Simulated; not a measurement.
**C₃H₁₁NSn: one molecule under many settings**

How do the results and run time of C₃H₁₁NSn respond when the settings are drawn wide?

Computed with an electronic-structure code, Gaussian basis. Level: the settings change from run to run.

## 1. The molecule

The geometry comes from an earlier relaxation with PBE0-D4 in a triple-zeta def2 set; it is a stationary point, not always the lowest conformer. Sn takes a core potential in def2 sets; no spin-orbit term is included.

SMILES `[CH3][Sn]([CH3])([CH3])[NH2]`, 16 atoms, charge 0, spin multiplicity 1.

Atoms are counted from 1 here; the program's logs count them from 0.

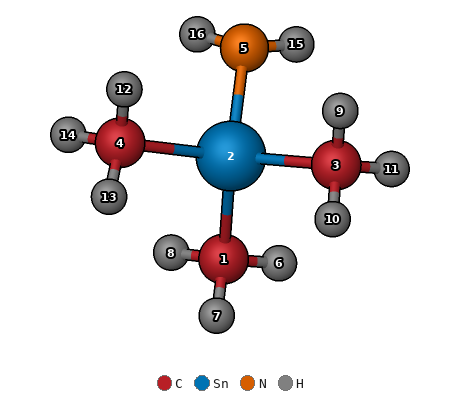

The geometry (carbon red, tin blue, nitrogen orange, hydrogen grey); atoms are numbered from 1 in the order of the file.

## 2. PBEsol/ANO-RCC-VTZP

This run has high accuracy, the search for lower states set to full.

File in.yaml:

```yaml
crystal:
  periodic: [false, false, false]
  atoms:
    - {symbol: C, position_ang: [-1.005483, 0.501347, -1.759525]}
    - {symbol: Sn, position_ang: [-0.038226, 0.033464, 0.103357]}
    - {symbol: C, position_ang: [1.932920, 0.860717, 0.162588]}
    - {symbol: C, position_ang: [-0.057053, -2.075340, 0.458017]}
    - {symbol: N, position_ang: [-0.999302, 0.846921, 1.710865]}
    - {symbol: H, position_ang: [-1.040687, 1.582126, -1.904304]}
    - {symbol: H, position_ang: [-0.461434, 0.055047, -2.594034]}
    - {symbol: H, position_ang: [-2.025668, 0.114688, -1.761679]}
    - {symbol: H, position_ang: [2.389165, 0.650248, 1.130361]}
    - {symbol: H, position_ang: [2.554178, 0.429164, -0.623482]}
    - {symbol: H, position_ang: [1.895365, 1.941759, 0.020258]}
    - {symbol: H, position_ang: [0.412870, -2.289390, 1.418425]}
    - {symbol: H, position_ang: [0.486470, -2.601818, -0.327797]}
    - {symbol: H, position_ang: [-1.082527, -2.447244, 0.479022]}
    - {symbol: H, position_ang: [-1.034958, 1.858472, 1.699724]}
    - {symbol: H, position_ang: [-1.948531, 0.517139, 1.832604]}
basis:
  gaussian: {orbitals: ANO-RCC-VTZP}
hamiltonian: {xc: {name: PBEsol}}
accuracy: high
scf: {lower_state_search: full}
output: {forces: true}
```

Started as:

```bash
$ dft run in.yaml --threads 4 --pin off --events-out ev --progress --plain --max-ram 11315MiB
```

Log (excerpt; [...] marks lines left out):

```text
Functional definition: PBEsol
  name "PBEsol"
  cite "Perdew et al., Phys. Rev. Lett. 100, 136406 (2008) doi:10.1103/PhysRevLett.100.136406"
  cite "Perdew, Burke & Ernzerhof, Phys. Rev. Lett. 77, 3865 (1996) doi:10.1103/PhysRevLett.77.3865"
  parent pbesol
[...]
6571 factors; integrals over basis functions are off by at most 5.1e-9 eV
[...]
mean field -172740.32707538 eV, -6348.0899324213 hartree, gradient 2.2e-8 eV, S^2 0.000000; 0 other end points of the search recorded, 0 dependent functions left out
[...]
reference -172740.32708532 eV, -6348.0899327863 hartree; 43, 43 occupied and 299, 299 virtual orbitals, 6571 factors
Total energy: -172740.32708532 eV, -6348.0899327863 hartree
Relativity: scalar
Atom 0 at    -1.005483     0.501347    -1.759525 Å, force     0.079615    -0.040558     0.133552 eV/Å
Atom 1 at    -0.038226     0.033464     0.103357 Å, force     0.036097    -0.034305    -0.101387 eV/Å
Atom 2 at     1.932920     0.860717     0.162588 Å, force    -0.173062    -0.065578     0.004596 eV/Å
Atom 3 at    -0.057053    -2.075340     0.458017 Å, force    -0.004041     0.183851    -0.019880 eV/Å
Atom 4 at    -0.999302     0.846921     1.710865 Å, force     0.377252    -0.243458     0.133297 eV/Å
Atom 5 at    -1.040687     1.582126    -1.904304 Å, force    -0.000781     0.285177    -0.018347 eV/Å
Atom 6 at    -0.461434     0.055047    -2.594034 Å, force     0.153012    -0.123287    -0.210491 eV/Å
Atom 7 at    -2.025668     0.114688    -1.761679 Å, force    -0.264187    -0.107066     0.019869 eV/Å
Atom 8 at     2.389165     0.650248     1.130361 Å, force     0.106634    -0.062319     0.260139 eV/Å
Atom 9 at     2.554178     0.429164    -0.623482 Å, force     0.145392    -0.124283    -0.210025 eV/Å
Atom 10 at     1.895365     1.941759     0.020258 Å, force    -0.027524     0.281323    -0.040093 eV/Å
Atom 11 at     0.412870    -2.289390     1.418425 Å, force     0.125526    -0.040781     0.255863 eV/Å
Atom 12 at     0.486470    -2.601818    -0.327797 Å, force     0.145872    -0.118344    -0.213031 eV/Å
Atom 13 at    -1.082527    -2.447244     0.479022 Å, force    -0.273622    -0.080848     0.000520 eV/Å
Atom 14 at    -1.034958     1.858472     1.699724 Å, force    -0.007299     0.447298    -0.027193 eV/Å
Atom 15 at    -1.948531     0.517139     1.832604 Å, force    -0.418884    -0.156823     0.032612 eV/Å
Dipole moment:    -0.056295     0.017009    -0.216340 e Å
```

Wall time 7.8 min (4 threads of Arm Neoverse V1, shared host); peak memory 5.4 GiB.

Largest force 0.468 eV/Å, dipole 1.08 D.

## 3. B2GP-PLYP/def2-SVPD

Options: multiplicity 3, atoms shaken by 0.08 Å, finite nuclei.

File in.yaml:

```yaml
crystal:
  periodic: [false, false, false]
  atoms:
    - {symbol: C, position_ang: [-1.060664, 0.727986, -1.855303]}
    - {symbol: Sn, position_ang: [-0.002313, -0.016643, 0.070750]}
    - {symbol: C, position_ang: [1.943218, 0.853161, 0.230409]}
    - {symbol: C, position_ang: [-0.054252, -2.163391, 0.423820]}
    - {symbol: N, position_ang: [-0.938275, 0.890002, 1.703802]}
    - {symbol: H, position_ang: [-1.074789, 1.457662, -1.843350]}
    - {symbol: H, position_ang: [-0.375356, 0.138247, -2.542482]}
    - {symbol: H, position_ang: [-2.111651, 0.085370, -1.732428]}
    - {symbol: H, position_ang: [2.448944, 0.702756, 1.099480]}
    - {symbol: H, position_ang: [2.540989, 0.532571, -0.557621]}
    - {symbol: H, position_ang: [1.883851, 2.088814, 0.112967]}
    - {symbol: H, position_ang: [0.413870, -2.558247, 1.472809]}
    - {symbol: H, position_ang: [0.435694, -2.585932, -0.410812]}
    - {symbol: H, position_ang: [-1.028315, -2.298453, 0.431524]}
    - {symbol: H, position_ang: [-1.195181, 1.836972, 1.817275]}
    - {symbol: H, position_ang: [-1.953809, 0.481785, 1.706286]}
basis:
  gaussian: {orbitals: def2-SVPD, nuclear_model: gaussian}
magnetization: {spin_polarized: true, initial_magnetization: 2}
hamiltonian: {xc: {name: B2GP-PLYP}}
output: {forces: true}
```

Same command.

Log (excerpt; [...] marks lines left out):

```text
Functional definition: B2GP-PLYP
  name "B2GP-PLYP"
  cite "Karton, Tarnopolsky, Lamère, Schatz & Martin, J. Phys. Chem. A 112, 12868 (2008) doi:10.1021/jp801805p"
  cite "Becke, Phys. Rev. A 38, 3098 (1988) doi:10.1103/PhysRevA.38.3098"
  cite "Lee, Yang & Parr, Phys. Rev. B 37, 785 (1988) doi:10.1103/PhysRevB.37.785"
[...]
2098 factors; integrals over basis functions are off by at most 1.2e-3 eV
[...]
mean field -10572.10439593 eV, -388.5176705205 hartree, gradient 2.1e-6 eV, S^2 2.020107; 8 other end points of the search recorded, 0 dependent functions left out
8 core orbitals not correlated: weight in the atoms' cores, before any rotation towards them, 1.000 or more for the frozen orbitals, at most 0.000 for the correlated occupied ones
reference -10572.10457086 eV, -388.5176769493 hartree; 22, 20 occupied and 170, 172 virtual orbitals, 2098 factors
[...]
Atom 6 at    -0.375356     0.138247    -2.542482 Å, force    -0.888099     1.189191     0.296529 eV/Å
Atom 7 at    -2.111651     0.085370    -1.732428 Å, force     2.811193     2.217198    -0.529668 eV/Å
Atom 8 at     2.448944     0.702756     1.099480 Å, force     1.427902    -0.752729     3.049411 eV/Å
Atom 9 at     2.540989     0.532571    -0.557621 Å, force     1.411772    -0.707644    -1.821030 eV/Å
Atom 10 at     1.883851     2.088814     0.112967 Å, force    -0.055079    -3.187878     0.228504 eV/Å
Atom 11 at     0.413870    -2.558247     1.472809 Å, force    -0.943957     1.157269    -2.567905 eV/Å
Atom 12 at     0.435694    -2.585932    -0.410812 Å, force     0.638425    -1.105365    -1.087369 eV/Å
Atom 13 at    -1.028315    -2.298453     0.431524 Å, force    -5.154847    -1.250467    -0.050203 eV/Å
Atom 14 at    -1.195181     1.836972     1.817275 Å, force     0.282305     2.737040     0.712727 eV/Å
Atom 15 at    -1.953809     0.481785     1.706286 Å, force     1.265097    -0.183063     0.408026 eV/Å
Dipole moment:     0.353087     0.058227    -0.075196 e Å
```

Wall time 70 s (4 threads of Arm Neoverse V1, shared host); peak memory 1.2 GiB.

Largest force 44.443 eV/Å, dipole 1.76 D, ⟨S²⟩ 2.020.

## 4. PBE0-DH/def2-SVP

Options: unrestricted orbitals, a point charge of 2.00 e beside it.

File in.yaml:

```yaml
crystal:
  periodic: [false, false, false]
  atoms:
    - {symbol: C, position_ang: [-1.005483, 0.501347, -1.759525]}
    - {symbol: Sn, position_ang: [-0.038226, 0.033464, 0.103357]}
    - {symbol: C, position_ang: [1.932920, 0.860717, 0.162588]}
    - {symbol: C, position_ang: [-0.057053, -2.075340, 0.458017]}
    - {symbol: N, position_ang: [-0.999302, 0.846921, 1.710865]}
    - {symbol: H, position_ang: [-1.040687, 1.582126, -1.904304]}
    - {symbol: H, position_ang: [-0.461434, 0.055047, -2.594034]}
    - {symbol: H, position_ang: [-2.025668, 0.114688, -1.761679]}
    - {symbol: H, position_ang: [2.389165, 0.650248, 1.130361]}
    - {symbol: H, position_ang: [2.554178, 0.429164, -0.623482]}
    - {symbol: H, position_ang: [1.895365, 1.941759, 0.020258]}
    - {symbol: H, position_ang: [0.412870, -2.289390, 1.418425]}
    - {symbol: H, position_ang: [0.486470, -2.601818, -0.327797]}
    - {symbol: H, position_ang: [-1.082527, -2.447244, 0.479022]}
    - {symbol: H, position_ang: [-1.034958, 1.858472, 1.699724]}
    - {symbol: H, position_ang: [-1.948531, 0.517139, 1.832604]}
basis:
  gaussian: {orbitals: def2-SVP, point_charges: [{charge: 2.00, position_ang: [6.315, 0.764, -0.956]}]}
magnetization: {spin_polarized: true, initial_magnetization: 0}
hamiltonian: {xc: {name: PBE0-DH}}
output: {forces: true}
```

Same command.

Log (excerpt; [...] marks lines left out):

```text
Functional definition: PBE0-DH
  name "PBE0-DH"
  cite "Brémond & Adamo, J. Chem. Phys. 135, 024106 (2011) doi:10.1063/1.3604569"
  cite "Perdew, Burke & Ernzerhof, Phys. Rev. Lett. 77, 3865 (1996) doi:10.1103/PhysRevLett.77.3865"
[...]
1500 factors; integrals over basis functions are off by at most 1.3e-3 eV
[...]
mean field -10597.21377601 eV, -389.4404232189 hartree, gradient 1.3e-6 eV, S^2 0.000000; 0 other end points of the search recorded, 0 dependent functions left out
8 core orbitals not correlated: weight in the atoms' cores, before any rotation towards them, 1.000 or more for the frozen orbitals, at most 0.000 for the correlated occupied ones
reference -10597.21379845 eV, -389.4404240437 hartree; 21, 21 occupied and 108, 108 virtual orbitals, 1500 factors
second order -24.70709210 eV of doubles, -0.00000000 eV of singles
[...]
Atom 6 at    -0.461434     0.055047    -2.594034 Å, force     0.021057    -0.075896    -0.186305 eV/Å
Atom 7 at    -2.025668     0.114688    -1.761679 Å, force    -0.117503    -0.083548     0.068057 eV/Å
Atom 8 at     2.389165     0.650248     1.130361 Å, force     0.025833    -0.055991     0.290726 eV/Å
Atom 9 at     2.554178     0.429164    -0.623482 Å, force     0.205404    -0.229184    -0.400712 eV/Å
Atom 10 at     1.895365     1.941759     0.020258 Å, force    -0.064358     0.227077    -0.023152 eV/Å
Atom 11 at     0.412870    -2.289390     1.418425 Å, force     0.033799    -0.078039     0.176436 eV/Å
Atom 12 at     0.486470    -2.601818    -0.327797 Å, force     0.042149    -0.164178    -0.128115 eV/Å
Atom 13 at    -1.082527    -2.447244     0.479022 Å, force    -0.153176     0.019434    -0.013945 eV/Å
Atom 14 at    -1.034958     1.858472     1.699724 Å, force    -0.066608     0.113820     0.046976 eV/Å
Atom 15 at    -1.948531     0.517139     1.832604 Å, force    -0.085295    -0.096121     0.018149 eV/Å
Dipole moment:    -0.661260    -0.032784    -0.137364 e Å
```

It took 14 s on 4 threads of Arm Neoverse V1, shared host; peak memory 0.88 GiB.

Largest force 1.393 eV/Å, dipole 3.25 D, ⟨S²⟩ 0.000.

## 5. rPW86-PBE/def2-SVP

Set apart from the defaults: charge +1, multiplicity 2, rVV10 dispersion, relativity set to none.

Edit in.yaml of step 4 so:

```diff
@@ -20,5 +20,5 @@
 basis:
-  gaussian: {orbitals: def2-SVP, point_charges: [{charge: 2.00, position_ang: [6.315, 0.764, -0.956]}]}
-magnetization: {spin_polarized: true, initial_magnetization: 0}
-hamiltonian: {xc: {name: PBE0-DH}}
-output: {forces: true}
+  gaussian: {orbitals: def2-SVP}
+total_charge: 1
+magnetization: {spin_polarized: true, initial_magnetization: 1}
+hamiltonian: {xc: {name: rPW86-PBE}, dispersion: rvv10, pseudopotentials: {relativity: none}}
```

The command is unchanged.

Log (excerpt; [...] marks lines left out):

```text
Functional definition: rPW86-PBE+rVV10
  name "rPW86-PBE+rVV10"
  cite "Murray, Lee & Langreth, J. Chem. Theory Comput. 5, 2754 (2009) doi:10.1021/ct900365q"
  cite "Perdew, Burke & Ernzerhof, Phys. Rev. Lett. 77, 3865 (1996) doi:10.1103/PhysRevLett.77.3865"
  cite "Vydrov & Van Voorhis, J. Chem. Phys. 133, 244103 (2010) doi:10.1063/1.3521275"
  cite "Sabatini, Gorni & de Gironcoli, Phys. Rev. B 87, 041108(R) (2013) doi:10.1103/PhysRevB.87.041108"
  parent "pbe"
[...]
1575 factors; their error is unknown
[...]
mean field -10611.02223251 eV, -389.9478746356 hartree, gradient 2.4e-5 eV, S^2 0.755228; 4 other end points of the search recorded, 0 dependent functions left out
reference -10611.02235173 eV, -389.9478790168 hartree; 29, 28 occupied and 108, 109 virtual orbitals, 1575 factors
Total energy: -10611.02235173 eV, -389.9478790168 hartree
```

Run time: 14 s. Hardware: 4 threads of Arm Neoverse V1, shared host; peak memory 0.4 GiB.

⟨S²⟩ 0.755.

## 6. revPBE/def2-TZVP

Options: unrestricted orbitals, finite nuclei, a point charge of 2.00 e beside it, D4 dispersion, the search for lower states set to light.

Edit in.yaml of step 5 so:

```diff
@@ -20,5 +20,5 @@
 basis:
-  gaussian: {orbitals: def2-SVP}
-total_charge: 1
-magnetization: {spin_polarized: true, initial_magnetization: 1}
-hamiltonian: {xc: {name: rPW86-PBE}, dispersion: rvv10, pseudopotentials: {relativity: none}}
+  gaussian: {orbitals: def2-TZVP, nuclear_model: gaussian, point_charges: [{charge: 2.00, position_ang: [7.373, 0.615, -0.134]}]}
+magnetization: {spin_polarized: true, initial_magnetization: 0}
+hamiltonian: {xc: {name: revPBE}, dispersion: d4}
+scf: {lower_state_search: light}
```

Same command.

Log:

```text
Functional definition: revPBE
  name "revPBE"
  cite "Zhang & Yang, Phys. Rev. Lett. 80, 890 (1998) doi:10.1103/PhysRevLett.80.890"
  cite "Perdew, Burke & Ernzerhof, Phys. Rev. Lett. 77, 3865 (1996) doi:10.1103/PhysRevLett.77.3865"
  parameter kappa = 1.245
  parameter beta = 0.06672455060314922
  exchange = pbe_x(kappa = kappa, mu = beta*pi^2/3)
  correlation = pbe_c(beta = beta)
1567 factors; their error is unknown
mean field evaluation 1: about -10582.6168 eV, gradient 8.6e1 eV
mean field evaluation 2: about -10502.3249 eV, gradient 1.3e2 eV
mean field evaluation 4: about -10613.6751 eV, gradient 1.1e1 eV
mean field evaluation 8: about -10614.2981 eV, gradient 1.5e-1 eV
mean field evaluation 16: about -10614.2488 eV, gradient 4.0e-3 eV
mean field -10614.24883568 eV, -390.0664501151 hartree, gradient 2.1e-5 eV, S^2 0.000000; 0 other end points of the search recorded, 0 dependent functions left out
reference -10614.24890635 eV, -390.0664527120 hartree; 29, 29 occupied and 211, 211 virtual orbitals, 1567 factors
Total energy: -10615.13441428 eV, -390.0989945283 hartree
```

Run time: 5 s. Hardware: 4 threads of Arm Neoverse V1, shared host; peak memory 0.39 GiB.

⟨S²⟩ 0.000.

## 7. r2SCANh/def2-TZVPD

Options: atoms shaken by 0.15 Å, D4 dispersion, relativity set to scalar, the search for lower states set to light.

File in.yaml:

```yaml
crystal:
  periodic: [false, false, false]
  atoms:
    - {symbol: C, position_ang: [-0.931830, 0.364845, -1.673187]}
    - {symbol: Sn, position_ang: [-0.089913, 0.123123, 0.038441]}
    - {symbol: C, position_ang: [1.949734, 1.042849, 0.017651]}
    - {symbol: C, position_ang: [-0.101487, -2.135868, 0.334598]}
    - {symbol: N, position_ang: [-0.869504, 0.888474, 1.814364]}
    - {symbol: H, position_ang: [-0.891108, 1.382679, -1.829165]}
    - {symbol: H, position_ang: [-0.710301, 0.029339, -2.437085]}
    - {symbol: H, position_ang: [-2.169786, 0.365859, -1.631386]}
    - {symbol: H, position_ang: [2.350649, 0.659782, 1.105814]}
    - {symbol: H, position_ang: [2.730412, 0.577071, -0.604631]}
    - {symbol: H, position_ang: [2.031910, 1.872957, 0.120086]}
    - {symbol: H, position_ang: [0.520660, -1.917445, 1.563182]}
    - {symbol: H, position_ang: [0.399457, -2.612614, -0.046245]}
    - {symbol: H, position_ang: [-1.144228, -2.546004, 0.429005]}
    - {symbol: H, position_ang: [-1.134202, 2.022620, 1.827915]}
    - {symbol: H, position_ang: [-1.732897, 0.436913, 1.767393]}
basis:
  gaussian: {orbitals: def2-TZVPD}
hamiltonian: {xc: {name: r2SCANh}, dispersion: d4, pseudopotentials: {relativity: scalar}}
scf: {lower_state_search: light}
```

Launched as before.

Log (excerpt; [...] marks lines left out):

```text
Functional definition: r2SCANh
  name "r2SCANh"
  cite "Bursch, Neugebauer, Ehlert & Grimme, J. Chem. Phys. 156, 134105 (2022) doi:10.1063/5.0086040"
  cite "Furness, Kaplan, Ning, Perdew & Sun, J. Phys. Chem. Lett. 11, 8208 (2020) doi:10.1021/acs.jpclett.0c02405"
  cite "Furness, Kaplan, Ning, Perdew & Sun, J. Phys. Chem. Lett. 11, 9248 (2020) doi:10.1021/acs.jpclett.0c03077"
  parent r2scan
[...]
1671 factors; their error is unknown
[...]
mean field -10605.65838000 eV, -389.7507566917 hartree, gradient 3.2e-5 eV, S^2 0.000000; 0 other end points of the search recorded, 0 dependent functions left out
reference -10605.65840080 eV, -389.7507574560 hartree; 29, 29 occupied and 274, 274 virtual orbitals, 1671 factors
Total energy: -10605.75345181 eV, -389.7542505162 hartree
Relativity: scalar
```

Run time: 10 s. Hardware: 4 threads of Arm Neoverse V1, shared host; peak memory 0.77 GiB.

## 8. r2SCAN/def2-mTZVPP

This run has atoms shaken by 0.08 Å, density fitting with def2-universal-jkfit, a grid of angular degree 11, D4 dispersion.

File in.yaml:

```yaml
crystal:
  periodic: [false, false, false]
  atoms:
    - {symbol: C, position_ang: [-0.926307, 0.579405, -1.824711]}
    - {symbol: Sn, position_ang: [-0.048585, -0.041912, 0.236321]}
    - {symbol: C, position_ang: [1.807349, 1.015972, 0.143993]}
    - {symbol: C, position_ang: [-0.295962, -2.052069, 0.547612]}
    - {symbol: N, position_ang: [-1.034863, 0.980484, 1.623661]}
    - {symbol: H, position_ang: [-0.961636, 1.548988, -1.956547]}
    - {symbol: H, position_ang: [-0.504858, 0.003336, -2.737948]}
    - {symbol: H, position_ang: [-1.973002, 0.067760, -1.829481]}
    - {symbol: H, position_ang: [2.460040, 0.560467, 1.301969]}
    - {symbol: H, position_ang: [2.577834, 0.486208, -0.731668]}
    - {symbol: H, position_ang: [1.843811, 2.023641, 0.169936]}
    - {symbol: H, position_ang: [0.363511, -2.174992, 1.330790]}
    - {symbol: H, position_ang: [0.491726, -2.511077, -0.207485]}
    - {symbol: H, position_ang: [-1.176503, -2.450498, 0.564851]}
    - {symbol: H, position_ang: [-0.907900, 1.928383, 1.632236]}
    - {symbol: H, position_ang: [-1.985084, 0.569736, 1.770133]}
basis:
  gaussian: {orbitals: def2-mTZVPP, fitting: {mean_field: def2-universal-jkfit}, final_grid: {core_spheres: 5, valence_spheres: 4, degree: 11}}
hamiltonian: {xc: {name: r2SCAN}, dispersion: d4}
output: {forces: true}
```

The command is unchanged.

Log (excerpt; [...] marks lines left out):

```text
Functional definition: r2SCAN
  name "r2SCAN"
  cite "Furness, Kaplan, Ning, Perdew & Sun, J. Phys. Chem. Lett. 11, 8208 (2020) doi:10.1021/acs.jpclett.0c02405"
  cite "Furness, Kaplan, Ning, Perdew & Sun, J. Phys. Chem. Lett. 11, 9248 (2020) doi:10.1021/acs.jpclett.0c03077"
  parent r2scan
[...]
718 factors; integrals over basis functions are off by at most 4.3e-1 eV
[...]
mean field -10609.68845221 eV, -389.8988591135 hartree, gradient 5.1e-5 eV, S^2 0.000000; 0 other end points of the search recorded, 0 dependent functions left out
[...]
reference -10609.68846361 eV, -389.8988595326 hartree; 29, 29 occupied and 143, 143 virtual orbitals, 718 factors
Total energy: -10609.77852816 eV, -389.9021693437 hartree
Atom 0 at    -0.926307     0.579405    -1.824711 Å, force    -0.905631    -8.336080     0.241979 eV/Å
[...]
Atom 6 at    -0.504858     0.003336    -2.737948 Å, force     0.027120     1.222037     1.453522 eV/Å
Atom 7 at    -1.973002     0.067760    -1.829481 Å, force     1.312150     1.413581     0.261981 eV/Å
Atom 8 at     2.460040     0.560467     1.301969 Å, force    -1.689142     1.632997    -3.284057 eV/Å
Atom 9 at     2.577834     0.486208    -0.731668 Å, force    -2.307697     1.890657     2.440114 eV/Å
Atom 10 at     1.843811     2.023641     0.169936 Å, force     0.033488     3.433377    -0.071637 eV/Å
Atom 11 at     0.363511    -2.174992     1.330790 Å, force     0.549717    -0.812872     2.768252 eV/Å
Atom 12 at     0.491726    -2.511077    -0.207485 Å, force    -2.242165     0.458652     0.588721 eV/Å
Atom 13 at    -1.176503    -2.450498     0.564851 Å, force    -5.145233    -2.586015     0.156452 eV/Å
Atom 14 at    -0.907900     1.928383     1.632236 Å, force    -0.443474     2.823648     0.063984 eV/Å
Atom 15 at    -1.985084     0.569736     1.770133 Å, force     1.144917     1.440144     0.084339 eV/Å
Dipole moment:     0.012857    -0.221872     0.078005 e Å
```

Run time: 1.9 s. Hardware: 4 threads of Arm Neoverse V1, shared host.

Largest force 8.946 eV/Å, dipole 1.13 D.

(Continued in part 2 of 2.)
